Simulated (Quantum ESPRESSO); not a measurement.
# C (Diamond): band edges against volume

How do the gap and the masses of C (Diamond) follow its volume? The cell was relaxed beforehand at this level; its volume lies 0.4 % over that of the starting entry.

Program: Quantum ESPRESSO 7.5. Level of theory: DFT PBE, scalar-relativistic, plane waves, PseudoDojo norm-conserving pseudopotentials, table sr-pbe-0.4.1-standard. Results are calculated unless marked as measured.

### Step 1. Set-up

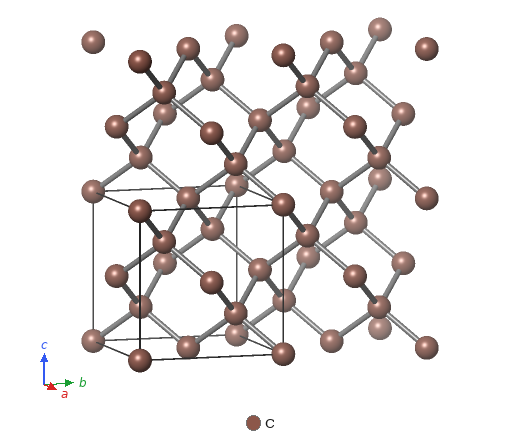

The starting structure, seen slightly off an axis (carbon brown). 1×2×2 cells are drawn. This picture shows the conventional cell, with its axes. Bonds to atoms that aren't drawn are left out. Some periodic images of atoms are drawn too.

### Step 2. Ground state

The ground state of the cell from which the strained cells are made.

scf.in

```
 &control
    calculation='scf',
    prefix='x',
    outdir='./tmp',
    pseudo_dir='./pseudo',
    tprnfor=.true.,
    tstress=.true.,
 /
 &system
    ibrav=0,
    nat=2,
    ntyp=1,
    ecutwfc=82.0,
    occupations='fixed',
    nbnd=6,
 /
 &electrons
    conv_thr=1.0d-12,
    mixing_beta=0.7,
    electron_maxstep=100,
 /
ATOMIC_SPECIES
 C      12.0110  C.upf
CELL_PARAMETERS angstrom
     0.000000000    1.785870634    1.785870634
     1.785870634    0.000000000    1.785870634
     1.785870634    1.785870634    0.000000000
ATOMIC_POSITIONS crystal
 C      0.500000000   0.500000000   0.500000000
 C      0.750000000   0.750000000   0.750000000
K_POINTS automatic
 8 8 8 0 0 0
```

Launch:

```bash
$ OMP_NUM_THREADS=1 mpirun -n 4 pw.x -nk 4 -in scf.in > scf.out
```

What it wrote:

```text
Program PWSCF v.7.5

     This program is part of the open-source Quantum ESPRESSO suite
     for quantum simulation of materials; please cite
         "P. Giannozzi et al., J. Phys.:Condens. Matter 21 395502 (2009);
         "P. Giannozzi et al., J. Phys.:Condens. Matter 29 465901 (2017);
         "P. Giannozzi et al., J. Chem. Phys. 152 154105 (2020);
     in publications or presentations arising from this work. More details at

     Message from routine setup:
[...]
Total force =     0.000000     Total SCF correction =     0.000000

     Computing stress (Cartesian axis) and pressure

          total   stress  (Ry/bohr**3)                   (kbar)     P=        0.14
[...]
-0.00000000   0.00000098  -0.00000000           -0.00        0.14       -0.00
  -0.00000000  -0.00000000   0.00000098           -0.00       -0.00        0.14

     Writing all to output data dir ./tmp/x.save/ :
     XML data file, charge density, pseudopotentials, collected wavefunctions

   JOB DONE.
[key lines of the parts left out:]
!    total energy              =     -24.07571354 Ry
convergence has been achieved in   9 iterations
```

It took 1.3 s on 4 MPI ranks of Arm Neoverse V2, shared host; peak memory 0.08 GiB.

A gap read on the k-mesh alone can miss the band edges.

This step gave:

```
free energy                  : -327.5668 eV
energy per atom              : -163.7834 eV
volume per atom              : 5.696 Å³
pressure                     : 0.01400 GPa
gap on the ground-state mesh : 4.180 eV
```

At this level the gap is 4.18 eV on the k-mesh of the self-consistent run, which can miss the band edges.

### Step 3. Cell, V/V0 = 1

The unstrained member of the series.

Changes to scf.in since step 2:

```diff
@@ -13,7 +13,8 @@
     ecutwfc=82.0,
-    occupations='fixed',
-    nbnd=6,
+    occupations='smearing',
+    smearing='gaussian',
+    degauss=0.001,
  /
  &electrons
-    conv_thr=1.0d-12,
+    conv_thr=1.0d-10,
     mixing_beta=0.7,
```

What it wrote:

```text
[banner, memory and clock lines left out]
Program PWSCF v.7.5

     Message from routine setup:
     using ibrav=0 with symmetry is DISCOURAGED, use correct ibrav instead

     G-vector sticks info

     bravais-lattice index     =            0
     lattice parameter (alat)  =       4.7727  a.u.
     unit-cell volume          =      76.8735 (a.u.)^3
     number of atoms/cell      =            2
     number of atomic types    =            1
[...]
Total force =     0.000000     Total SCF correction =     0.000000

     Computing stress (Cartesian axis) and pressure

          total   stress  (Ry/bohr**3)                   (kbar)     P=        0.14
   0.00000095  -0.00000000  -0.00000000            0.14       -0.00       -0.00
  -0.00000000   0.00000095  -0.00000000           -0.00        0.14       -0.00
  -0.00000000  -0.00000000   0.00000095           -0.00       -0.00        0.14

     XML data file, charge density, pseudopotentials, collected wavefunctions
[key lines of the parts left out:]
!    total energy              =     -24.07571354 Ry
the Fermi energy is    15.7478 ev
convergence has been achieved in   7 iterations
```

The job ended after 1.3 s (4 MPI ranks; peak memory 0.08 GiB).

The pressure is 0.01 GPa.

The run ends at a pressure of 0.01 GPa.

### Step 4. Band edges, V/V0 = 1

Central differences along 13 directions give the curvature at each extremum. Two step lengths are used, which the caption names.

bands.in

```
 &control
  verbosity = 'high'
    calculation='bands',
    prefix='x',
    outdir='./tmp',
    pseudo_dir='./pseudo',
 /
 &system
  nbnd = 12
    ibrav=0,
    nat=2,
    ntyp=1,
    ecutwfc=82.0,
    occupations='smearing',
    smearing='gaussian',
    degauss=0.001,
 /
 &electrons
  diago_full_acc = .true.
  diago_thr_init = 1.0d-9
    conv_thr=1.0d-10,
    mixing_beta=0.7,
    electron_maxstep=100,
 /
ATOMIC_SPECIES
 C      12.0110  C.upf
CELL_PARAMETERS angstrom
     0.000000000    1.785870634    1.785870634
     1.785870634    0.000000000    1.785870634
     1.785870634    1.785870634    0.000000000
ATOMIC_POSITIONS crystal
 C      0.500000000   0.500000000   0.500000000
 C      0.750000000   0.750000000   0.750000000
K_POINTS crystal
 106
   0.000000000  0.361568843  0.361568843 1
   0.000000000  0.372938049  0.372938049 1
   0.011369206  0.361568843  0.372938049 1
   0.011369206  0.372938049  0.361568843 1
   0.008039242  0.369608085  0.377647328 1
  -0.008039242  0.369608085  0.361568843 1
   0.008039242  0.377647328  0.369608085 1
  -0.008039242  0.361568843  0.369608085 1
      [... 98 more points cut here ...]
```

Launch:

```bash
$ OMP_NUM_THREADS=1 mpirun -n 4 pw.x -nk 4 -in bands.in > bands.out
```

What it wrote:

```text
[banner, memory and clock lines left out]
Program PWSCF v.7.5

     Atomic positions and unit cell read from directory:
     ./tmp/x.save/

     Message from routine setup:
     using ibrav=0 with symmetry is DISCOURAGED, use correct ibrav instead

     G-vector sticks info

     bravais-lattice index     =            0
     lattice parameter (alat)  =       4.7727  a.u.
     unit-cell volume          =      76.8735 (a.u.)^3
     number of atoms/cell      =            2
     number of atomic types    =            1
     number of electrons       =         8.00
[...]
35.0803  36.6576  46.5893  47.4609

          k = 0.5113 0.0161-0.0000 (   972 PWs)   bands (ev):

    -3.4507   5.1564   7.6640   7.6750  17.4785  20.3962  28.0226  28.0437
    34.9314  36.5881  46.0936  47.6340

          k = 0.5113-0.0000 0.0161 (   972 PWs)   bands (ev):

    -3.4507   5.1564   7.6640   7.6750  17.4785  20.3962  28.0226  28.0437
    34.9314  36.5881  46.0936  47.6340

     [... levels at further points cut ...]
          k = 0.0070-0.0070-0.0070 (   941 PWs)   bands (ev):

    -8.1466  13.2634  13.2784  13.2784  18.9023  18.9023  18.9085  26.5193
    32.5305  39.9621  39.9621  40.8519

     XML data file, pseudopotentials, collected wavefunctions
```

Wall time 2.7 s (4 MPI ranks); peak memory 0.08 GiB.

Principal masses from central differences at 0.008 and 0.03 1/Å; none where several bands meet, where no mass tensor could be fitted or where the gap at the point is too small for a parabola; 0.04 and 0.08 1/Å away from Γ, extrapolated to zero step, since the plane-wave count jumps with k. Band extrema:

```csv
band,point,k1,k2,k3,valleys in the zone,degeneracy,E - E_VBM (eV),direct gap there (eV),m1 (m_e),m2 (m_e),m3 (m_e),DOS mass of one valley (m_e),conductivity mass (m_e),non-parabolicity (1/eV)
conduction,Γ-X 0.72,0,0.3616,0.3616,6,1,4.174,9.78,0.289,0.289,1.63,0.515,0.399,-
valence,Γ,0,0,0,1,3,0,5.612,-,-,-,-,-,-
```

The gap is 4.174 eV.

### Step 5. Cell, V/V0 = 0.98

The volume is imposed; shape and ions relax where symmetry leaves them free.

The cell differs from the one that the last finished run ended in (a 2.526 → 2.509 Å, b 2.526 → 2.509 Å, c 2.526 → 2.509 Å).

Changes to scf.in since step 3:

```diff
@@ -25,5 +25,5 @@
 CELL_PARAMETERS angstrom
-     0.000000000    1.785870634    1.785870634
-     1.785870634    0.000000000    1.785870634
-     1.785870634    1.785870634    0.000000000
+     0.000000000    1.773884564    1.773884564
+     1.773884564    0.000000000    1.773884564
+     1.773884564    1.773884564    0.000000000
 ATOMIC_POSITIONS crystal
```

Launch:

```bash
$ OMP_NUM_THREADS=1 mpirun -n 4 pw.x -nk 4 -in scf.in > scf.out
```

What it wrote:

```text
[banner, memory and clock lines left out]
Program PWSCF v.7.5

     Message from routine setup:
     using ibrav=0 with symmetry is DISCOURAGED, use correct ibrav instead

     G-vector sticks info

     bravais-lattice index     =            0
     lattice parameter (alat)  =       4.7407  a.u.
     unit-cell volume          =      75.3360 (a.u.)^3
     number of atoms/cell      =            2
     number of atomic types    =            1
[...]
Total force =     0.000000     Total SCF correction =     0.000000

     Computing stress (Cartesian axis) and pressure

          total   stress  (Ry/bohr**3)                   (kbar)     P=       91.02
   0.00061876   0.00000000   0.00000000           91.02        0.00        0.00
   0.00000000   0.00061876   0.00000000            0.00       91.02        0.00
   0.00000000   0.00000000   0.00061876            0.00        0.00       91.02

     XML data file, charge density, pseudopotentials, collected wavefunctions
[key lines of the parts left out:]
!    total energy              =     -24.07522465 Ry
the Fermi energy is    16.2057 ev
convergence has been achieved in   7 iterations
```

Elapsed: 1.2 s, on 4 MPI ranks; peak memory 0.16 GiB.

The pressure is 9.10 GPa.

The run ends at a pressure of 9.10 GPa.

### Step 6. Band edges, V/V0 = 0.98

bands.in

```
 &control
  verbosity = 'high'
    calculation='bands',
    prefix='x',
    outdir='./tmp',
    pseudo_dir='./pseudo',
 /
 &system
  nbnd = 12
    ibrav=0,
    nat=2,
    ntyp=1,
    ecutwfc=82.0,
    occupations='smearing',
    smearing='gaussian',
    degauss=0.001,
 /
 &electrons
  diago_full_acc = .true.
  diago_thr_init = 1.0d-9
    conv_thr=1.0d-10,
    mixing_beta=0.7,
    electron_maxstep=100,
 /
ATOMIC_SPECIES
 C      12.0110  C.upf
CELL_PARAMETERS angstrom
     0.000000000    1.773884564    1.773884564
     1.773884564    0.000000000    1.773884564
     1.773884564    1.773884564    0.000000000
ATOMIC_POSITIONS crystal
 C      0.500000000   0.500000000   0.500000000
 C      0.750000000   0.750000000   0.750000000
K_POINTS crystal
 106
   0.000000000  0.362081269  0.362081269 1
   0.000000000  0.373374169  0.373374169 1
   0.011292900  0.362081269  0.373374169 1
   0.011292900  0.373374169  0.362081269 1
   0.007985286  0.370066555  0.378051841 1
  -0.007985286  0.370066555  0.362081269 1
   0.007985286  0.378051841  0.370066555 1
  -0.007985286  0.362081269  0.370066555 1
      [... 98 more points cut here ...]
```

Launch:

```bash
$ OMP_NUM_THREADS=1 mpirun -n 4 pw.x -nk 4 -in bands.in > bands.out
```

What it wrote:

```text
[banner, memory and clock lines left out]
Program PWSCF v.7.5

     Atomic positions and unit cell read from directory:
     ./tmp/x.save/

     Message from routine setup:
     using ibrav=0 with symmetry is DISCOURAGED, use correct ibrav instead

     G-vector sticks info

     bravais-lattice index     =            0
     lattice parameter (alat)  =       4.7407  a.u.
     unit-cell volume          =      75.3360 (a.u.)^3
     number of atoms/cell      =            2
     number of atomic types    =            1
     number of electrons       =         8.00
[...]
35.8618  37.3574  47.2933  48.2110

          k = 0.5121 0.0160 0.0000 (   948 PWs)   bands (ev):

    -3.2763   5.4338   7.9141   7.9250  17.8928  20.8161  28.6589  28.6800
    35.7145  37.2844  46.7972  48.3876

          k = 0.5121 0.0000 0.0160 (   948 PWs)   bands (ev):

    -3.2763   5.4338   7.9141   7.9250  17.8928  20.8161  28.6589  28.6800
    35.7145  37.2844  46.7972  48.3876

     [... levels at further points cut ...]
          k = 0.0069-0.0069-0.0069 (   941 PWs)   bands (ev):

    -8.0530  13.6304  13.6454  13.6454  19.3262  19.3262  19.3326  27.3505
    33.1573  40.5594  40.5594  41.4497

     XML data file, pseudopotentials, collected wavefunctions
```

It took 2.7 s on 4 MPI ranks; peak memory 0.16 GiB.

Principal masses from central differences at 0.008 and 0.03 1/Å; none where several bands meet, where no mass tensor could be fitted or where the gap at the point is too small for a parabola; 0.04 and 0.08 1/Å away from Γ, extrapolated to zero step, since the plane-wave count jumps with k. Band extrema:

| band | point | k1 | k2 | k3 | valleys in the zone | degeneracy | E - E_VBM (eV) | direct gap there (eV) | m1 (m_e) | m2 (m_e) | m3 (m_e) | DOS mass of one valley (m_e) | conductivity mass (m_e) | non-parabolicity (1/eV) |
| --- | --- | --- | --- | --- | --- | --- | --- | --- | --- | --- | --- | --- | --- | --- |
| conduction | Γ-X 0.72 | 0 | 0.3621 | 0.3621 | 6 | 1 | 4.221 | 9.944 | 0.289 | 0.289 | 1.66 | 0.518 | 0.399 | - |
| valence | Γ | 0 | 0 | 0 | 1 | 3 | 0 | 5.669 | - | - | - | - | - | - |

The gap is 4.221 eV, +47 meV against the first member of the series.

### Step 7. Cell, V/V0 = 1.02

The cell differs from the one that the last finished run ended in (a 2.509 → 2.542 Å, b 2.509 → 2.542 Å, c 2.509 → 2.542 Å).

Changes to scf.in since step 5:

```diff
@@ -25,5 +25,5 @@
 CELL_PARAMETERS angstrom
-     0.000000000    1.773884564    1.773884564
-     1.773884564    0.000000000    1.773884564
-     1.773884564    1.773884564    0.000000000
+     0.000000000    1.797697937    1.797697937
+     1.797697937    0.000000000    1.797697937
+     1.797697937    1.797697937    0.000000000
 ATOMIC_POSITIONS crystal
```

Launch:

```bash
$ OMP_NUM_THREADS=1 mpirun -n 4 pw.x -nk 4 -in scf.in > scf.out
```

What it wrote:

```text
[banner, memory and clock lines left out]
Program PWSCF v.7.5

     Message from routine setup:
     using ibrav=0 with symmetry is DISCOURAGED, use correct ibrav instead

     G-vector sticks info

     bravais-lattice index     =            0
     lattice parameter (alat)  =       4.8043  a.u.
     unit-cell volume          =      78.4110 (a.u.)^3
     number of atoms/cell      =            2
     number of atomic types    =            1
[...]
Total force =     0.000000     Total SCF correction =     0.000000

     Computing stress (Cartesian axis) and pressure

          total   stress  (Ry/bohr**3)                   (kbar)     P=      -82.51
  -0.00056087   0.00000000   0.00000000          -82.51        0.00        0.00
   0.00000000  -0.00056087   0.00000000            0.00      -82.51        0.00
   0.00000000   0.00000000  -0.00056087            0.00        0.00      -82.51

     XML data file, charge density, pseudopotentials, collected wavefunctions
[key lines of the parts left out:]
!    total energy              =     -24.07530019 Ry
the Fermi energy is    15.3064 ev
convergence has been achieved in   7 iterations
```

It took 1.2 s on 4 MPI ranks; peak memory 0.16 GiB; 4.7 s of CPU time.

The pressure is -8.25 GPa.

The run ends at a pressure of -8.25 GPa.

### Step 8. Band edges, V/V0 = 1.02

bands.in

```
 &control
  verbosity = 'high'
    calculation='bands',
    prefix='x',
    outdir='./tmp',
    pseudo_dir='./pseudo',
 /
 &system
  nbnd = 12
    ibrav=0,
    nat=2,
    ntyp=1,
    ecutwfc=82.0,
    occupations='smearing',
    smearing='gaussian',
    degauss=0.001,
 /
 &electrons
  diago_full_acc = .true.
  diago_thr_init = 1.0d-9
    conv_thr=1.0d-10,
    mixing_beta=0.7,
    electron_maxstep=100,
 /
ATOMIC_SPECIES
 C      12.0110  C.upf
CELL_PARAMETERS angstrom
     0.000000000    1.797697937    1.797697937
     1.797697937    0.000000000    1.797697937
     1.797697937    1.797697937    0.000000000
ATOMIC_POSITIONS crystal
 C      0.500000000   0.500000000   0.500000000
 C      0.750000000   0.750000000   0.750000000
K_POINTS crystal
 106
   0.000000000  0.360762528  0.360762528 1
   0.000000000  0.372207029  0.372207029 1
   0.011444501  0.360762528  0.372207029 1
   0.011444501  0.372207029  0.360762528 1
   0.008092484  0.368855012  0.376947496 1
  -0.008092484  0.368855012  0.360762528 1
   0.008092484  0.376947496  0.368855012 1
  -0.008092484  0.360762528  0.368855012 1
      [... 98 more points cut here ...]
```

Launch:

```bash
$ OMP_NUM_THREADS=1 mpirun -n 4 pw.x -nk 4 -in bands.in > bands.out
```

What it wrote:

```text
[banner, memory and clock lines left out]
Program PWSCF v.7.5

     Atomic positions and unit cell read from directory:
     ./tmp/x.save/

     Message from routine setup:
     using ibrav=0 with symmetry is DISCOURAGED, use correct ibrav instead

     G-vector sticks info

     bravais-lattice index     =            0
     lattice parameter (alat)  =       4.8043  a.u.
     unit-cell volume          =      78.4110 (a.u.)^3
     number of atoms/cell      =            2
     number of atomic types    =            1
     number of electrons       =         8.00
[...]
34.3266  35.9818  45.8989  46.7411

          k = 0.5102 0.0162-0.0000 (   992 PWs)   bands (ev):

    -3.6264   4.8982   7.4254   7.4366  17.0786  19.9951  27.4010  27.4221
    34.1761  35.9152  45.4046  46.9100

          k = 0.5102 0.0000 0.0162 (   992 PWs)   bands (ev):

    -3.6264   4.8982   7.4254   7.4366  17.0786  19.9951  27.4010  27.4221
    34.1761  35.9152  45.4046  46.9100

     [... levels at further points cut ...]
          k = 0.0070-0.0070-0.0070 (   950 PWs)   bands (ev):

    -8.2365  12.9095  12.9244  12.9244  18.4925  18.4925  18.4985  25.7163
    31.9262  39.3851  39.3851  40.2741

     XML data file, pseudopotentials, collected wavefunctions
```

Run time: 2.7 s. Hardware: 4 MPI ranks; peak memory 0.16 GiB; 10 s of CPU time.

Principal masses from central differences at 0.008 and 0.03 1/Å; none where several bands meet, where no mass tensor could be fitted or where the gap at the point is too small for a parabola; 0.04 and 0.08 1/Å away from Γ, extrapolated to zero step, since the plane-wave count jumps with k. Band extrema:

```
      band     point  k1      k2      k3  valleys in the zone  degeneracy  E - E_VBM (eV)  direct gap there (eV)  m1 (m_e)  m2 (m_e)  m3 (m_e)  DOS mass of one valley (m_e)  conductivity mass (m_e)  non-parabolicity (1/eV)
conduction  Γ-X 0.72   0  0.3608  0.3608                    6           1           4.128                  9.619      0.29      0.29      1.62                         0.515                    0.399                        -
   valence         Γ   0       0       0                    1           3               0                  5.557         -         -         -                             -                        -                        -
```

The gap is 4.128 eV, -46 meV against the first member of the series.

### Step 9. Cell, V/V0 = 0.96

The cell differs from the one that the last finished run ended in (a 2.542 → 2.491 Å, b 2.542 → 2.491 Å, c 2.542 → 2.491 Å).

Changes to scf.in since step 7:

```diff
@@ -25,5 +25,5 @@
 CELL_PARAMETERS angstrom
-     0.000000000    1.797697937    1.797697937
-     1.797697937    0.000000000    1.797697937
-     1.797697937    1.797697937    0.000000000
+     0.000000000    1.761734288    1.761734288
+     1.761734288    0.000000000    1.761734288
+     1.761734288    1.761734288    0.000000000
 ATOMIC_POSITIONS crystal
```

Launch:

```bash
$ OMP_NUM_THREADS=1 mpirun -n 4 pw.x -nk 4 -in scf.in > scf.out
```

What it wrote:

```text
[banner, memory and clock lines left out]
Program PWSCF v.7.5

     Message from routine setup:
     using ibrav=0 with symmetry is DISCOURAGED, use correct ibrav instead

     G-vector sticks info

     bravais-lattice index     =            0
     lattice parameter (alat)  =       4.7082  a.u.
     unit-cell volume          =      73.7985 (a.u.)^3
     number of atoms/cell      =            2
     number of atomic types    =            1
[...]
Total force =     0.000000     Total SCF correction =     0.000000

     Computing stress (Cartesian axis) and pressure

          total   stress  (Ry/bohr**3)                   (kbar)     P=      190.86
   0.00129742   0.00000000   0.00000000          190.86        0.00        0.00
   0.00000000   0.00129742   0.00000000            0.00      190.86        0.00
   0.00000000   0.00000000   0.00129742            0.00        0.00      190.86

     XML data file, charge density, pseudopotentials, collected wavefunctions
[key lines of the parts left out:]
!    total energy              =     -24.07373864 Ry
the Fermi energy is    16.6803 ev
convergence has been achieved in   7 iterations
```

The job ended after 1.2 s (4 MPI ranks; peak memory 0.16 GiB; 4.6 s of CPU time).

The pressure is 19.09 GPa.

The run ends at a pressure of 19.09 GPa.

(Part 1 of 3 ends here.)

[Launcher and loader lines and one remark on files are left out of these logs.]

[Logs are printed without paths, hosts, clocks, repeated set-up lines and the standing remarks that a program may print on its own settings, such as how far it seeks lower states.]

[Hosts, paths, dates, database ids (printed as entryN), source tags and the programs' standing remarks are cut or masked in the printed files.]
